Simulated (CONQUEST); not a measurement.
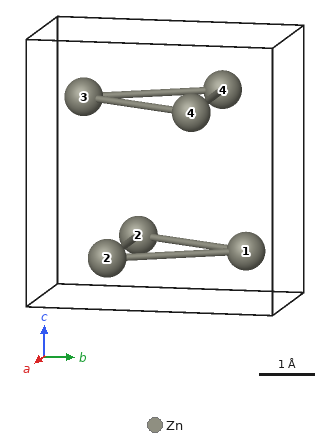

Fig. 1: The structure as given in the input (ball-and-stick view of the cell of the calculation, seen slightly off an axis; atoms are numbered from 1 in the order of the input).

## Run report: Zn, converge calculation

The run: converge calculation of Zn (4 atoms in the cell). Method and program: Kohn-Sham DFT of a periodic cell, LDA, PseudoDojo NC LDA, no spin polarisation (CONQUEST 1.3).

The structure derives from an entry of the Crystallography Open Database. It belongs to a series of runs on one base structure; here: smearing_width = 0.025.

Input
```
IO.Title Zn
IO.Coordinates coords.dat
IO.FractionalAtomicCoords T
IO.Iprint 2
IO.Iprint_init 1
General.NumberOfSpecies 1
General.PseudopotentialType hamann
AtomMove.TypeOfRun static
AtomMove.FullStress T
Grid.GridCutoff 120
DM.SolutionMethod diagon
Diag.MPMesh T
Diag.GammaCentred T
Diag.MPMeshX 10
Diag.MPMeshY 6
Diag.MPMeshZ 6
Diag.kT 0.00091873
minE.SCTolerance 1e-6
SC.MaxIters 100
IO.AtomChargeOutput T
%block ChemicalSpeciesLabel
1 65.390 Zn
%endblock
```

Launched with:
```bash
OMP_NUM_THREADS=1 Conquest
```

What the program printed
```
Simulation cell dimensions:     5.0456 a0 x     8.7392 a0 x     9.3844 a0

      Atomic coordinates (a0)
         Atom         X         Y         Z  Species
            1    2.4575    7.2280    1.7967        1
            2    4.9803    2.8584    1.7967        1
            3    2.4300    1.4668    7.0084        1
            4    4.9528    5.8363    7.0084        1

         Monkhorst-Pack mesh:  10 x   6 x   6 gamma-centred
        This calculation includes non-local pseudopotentials,
         with a maximum core radius of      6.17873674

    Job title: Zn
    Job to be run: static calculation

    Ground state search:
      Support functions represented with PAO basis
      1:1 PAO to SF mapping
      Non-spin-polarised electrons
      Solving for the K matrix using diagonalisation
      Using Fermi-Dirac smearing

    Integration grid size:     32 x   48 x   48

    Integration grid spacing:  0.158 a0 x 0.182 a0 x 0.196 a0

    Number of species:  1
    --------------------------------------------------------
    |   #  mass (au)  Charge (e)  SF Rad (a0)  NSF  Label  |
    --------------------------------------------------------
    |   1     65.390      20.000        6.452   13  Zn     |
    --------------------------------------------------------
          SCF tolerance:                 0.00000100
          SCF iterations:               100

    LibXC version:  6. 2. 2
    Using the LDA functional Slater exchange
    Using the LDA functional Perdew & Wang

           radial cut-off to be used is taken to be max PAO cut-off radius for this species:    6.178737

           greatest ang. mom. for making density from PAOs:  2
    Minimum blocs/proc is     1152. Maximum blocs/proc is     1152
    set_atom_dens: In set_atomic_density, electrons :      80.000000000000
 matrix_size & matrix_size_padH =           52          52

    Screened ion int: energy:    -720.727931479897 Ha

    new_SC_potl: Starting.  Tolerance:  0.10000E-05

    PulayMixSC: Starting Pulay mixing, A_up =  0.500 A_dn =  0.500
    PulayMixSC: Spin non-polarised calculation.
          Harris-Foulkes Energy            :      -835.637927730801039 Ha
          GroundState Energy (E-(1/2)TS)   :      -835.637987113590498 Ha
          Free Energy (E-TS)               :      -835.638046496379957 Ha
          DFT Total Energy                 :      -835.606020802001353 Ha
          Total number of electrons        :        80.000000000000512
    PulayMixSC: Pulay iteration     1 residual:              0.11300E-02
          Harris-Foulkes Energy            :      -835.618287637980302 Ha
          GroundState Energy (E-(1/2)TS)   :      -835.618349871704709 Ha
          Free Energy (E-TS)               :      -835.618412105429115 Ha
          DFT Total Energy                 :      -835.615789349877218 Ha
          Total number of electrons        :        80.000025806031786
    PulayMixSC: Pulay iteration     2 residual:              0.37954E-03
          Harris-Foulkes Energy            :      -835.616545697122206 Ha
          GroundState Energy (E-(1/2)TS)   :      -835.616607368073119 Ha
          Free Energy (E-TS)               :      -835.616669039023918 Ha
          DFT Total Energy                 :      -835.616475222066470 Ha
          Total number of electrons        :        80.000040663847329
    PulayMixSC: Pulay iteration     3 residual:              0.10731E-03
          Harris-Foulkes Energy            :      -835.616517408082245 Ha
          GroundState Energy (E-(1/2)TS)   :      -835.616578409014437 Ha
          Free Energy (E-TS)               :      -835.616639409946629 Ha
          DFT Total Energy                 :      -835.616494385065835 Ha
          Total number of electrons        :        80.000046859284225
    PulayMixSC: Pulay iteration     4 residual:              0.33095E-04
          Harris-Foulkes Energy            :      -835.616507009674365 Ha
          GroundState Energy (E-(1/2)TS)   :      -835.616568134986778 Ha
          Free Energy (E-TS)               :      -835.616629260299192 Ha
          DFT Total Energy                 :      -835.616506927954447 Ha
          Total number of electrons        :        80.000047762188601
    PulayMixSC: Pulay iteration     5 residual:              0.21066E-05
          Harris-Foulkes Energy            :      -835.616506805596600 Ha
          GroundState Energy (E-(1/2)TS)   :      -835.616567942816687 Ha
          Free Energy (E-TS)               :      -835.616629080036887 Ha
          DFT Total Energy                 :      -835.616506804293749 Ha
          Total number of electrons        :        80.000048118699382
    PulayMixSC: Pulay iteration     6 residual:              0.35988E-06
    PulayMixSC: Reached SCF tolerance of  0.35988E-06 after      6 iterations
      | Number of electrons      =        80.000048
      |* band energy as 2Tr[K.H] =      -131.125027298729918 Ha
      |  screened ion-ion energy =      -720.727931479897393 Ha
      |  Ha correction           =         4.422021054421692 Ha
      |  XC correction           =        11.814425819509623 Ha
      | GS Energy as E-(1/2)TS   =      -835.616567942816687 Ha
      | Free Energy as E-TS      =      -835.616629080036887 Ha
      |* Harris-Foulkes energy   =      -835.616506805596600 Ha
      |* DFT total energy        =      -835.616506804293749 Ha
      |  estimated accuracy      =        -0.000000001302851 Ha

    force: Forces on atoms (Ha/a0)
    force:  Atom   X              Y              Z
    force:     1  -0.0002756735   0.0004014045   0.0139458619
    force:     2  -0.0002756735   0.0004014045   0.0139458619
    force:     3   0.0002525892  -0.0003708810  -0.0138591194
    force:     4   0.0002525892  -0.0003708810  -0.0138591194

    force: Maximum force :        0.01394586(Ha/a0) on atom         1 in z direction
    force: Force Residual:        0.01391044 Ha/a0
    force: Total stress:          3.46220635     0.00720227     0.09185899 GPa
                             0.00720227     3.40105898    -0.18195664
                             0.09185899    -0.18195664    -0.17589990
    force: Average pressure:     -2.22912181 GPa

    force: Finished force
    get_E_and_F: Change in energy during last step of electronic optimisation:  0.20408E-06

    BIBLIOGRAPHY: Please consider citing the following references in the conquest.bib file

    CONQUEST:         Bowler2002pt, Miyazaki2004, Nakata2020
    Basis:            Bowler2019
    DM:               Bowler:2006xr
    Pseudopotentials: Hamann2013, Bowler2019
    XC references from LibXC:
      P. A. M. Dirac.,  Math. Proc. Cambridge Philos. Soc. 26, 376 (1930)
```

File coords.dat
```
    5.0455687528     0.0000000000     0.0000000000
    0.0000000000     8.7391814325     0.0000000000
    0.0000000000     0.0000000000     9.3843799349
4
  0.4870630000   0.8270800000   0.1914560000 1 T T T
  0.9870630000   0.3270800000   0.1914560000 1 T T T
  0.4816115000   0.1678365000   0.7468150000 1 T T T
  0.9816115000   0.6678365000   0.7468150000 1 T T T
```

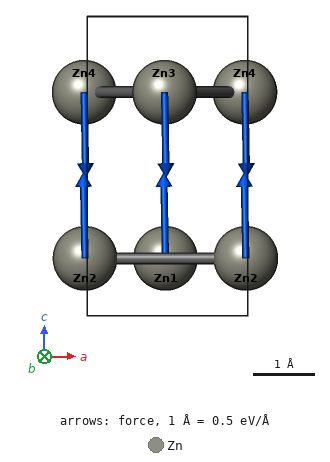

Fig. 2: Forces on the atoms as blue arrows (ball-and-stick view of the cell of the calculation, along the b axis; atoms are numbered from 1 in the order of the input). The largest act on Zn1, Zn2 (0.72 eV/Å); Zn3, Zn4 (0.71 eV/Å). The geometry is not a stationary point of this energy.

Results in brief

| quantity | value |
| --- | --- |
| outcome | converged |
| space group (tolerance 0.01 Å) | P-1 (2) |
| electrons treated | 80 |
| free energy | −22738.2868 eV |
| Fermi energy of the self-consistent step | −3.291 eV |
| gap on the k-point mesh | none (metallic) |
| pressure | −2.23 GPa |
| largest force (length of the vector) | 0.718 eV/Å |
| hardware | 1 thread of AMD EPYC (Zen 3), 24 GiB of memory available, shared host |
| wall time | 41 s |
| peak memory | 0.43 GiB |

Notes

Points of doubt noted for this run: small atomic basis.
